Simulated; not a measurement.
# Heat capacity of BeSe from its phonons

BeSe in the cubic space group F4̄3m, a = 5.085 Å. The phonons behind the curve were computed with LDA from force constants that density-functional perturbation theory gave on 4 × 4 × 4 wavevectors (a plane-wave cutoff of 420 eV and 8 × 8 × 8 k-points).

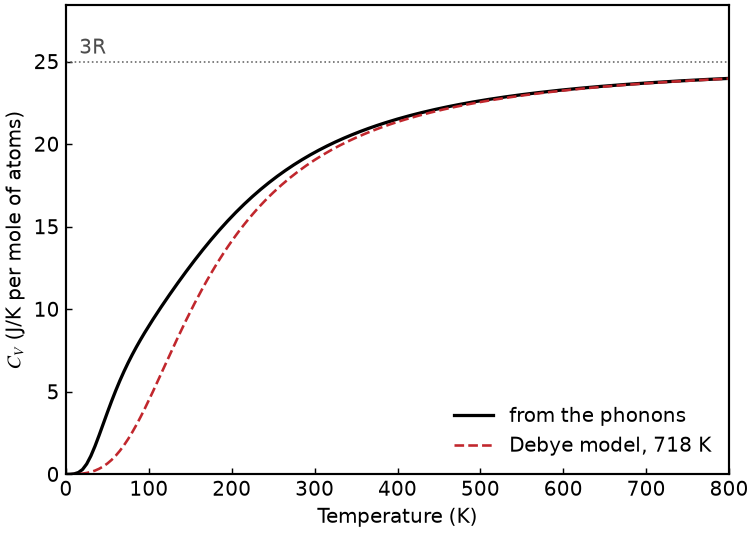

At 300 K the heat capacity is 19.5 J/K per mole of atoms, 78 % of the classical 3R = 24.9. It passes half of the classical value at 148 K. The highest phonon frequency is 621 cm⁻¹, which corresponds to 893 K: far below that temperature the stiffest modes are hardly excited. The dashed line is a Debye model with 718 K, taken from the second moment of the spectrum. It departs most near 85 K, where it is 4.7 J/K lower than the sum over the computed modes. All of this is harmonic, at constant volume.

The run (DFPT phonons, LDA, BeSe, 2 atoms, k-mesh 8×8×8, cutoff 420 eV, q-mesh 4×4×4) took 3.1 min on 2 threads of Arm Neoverse N1, shared host.
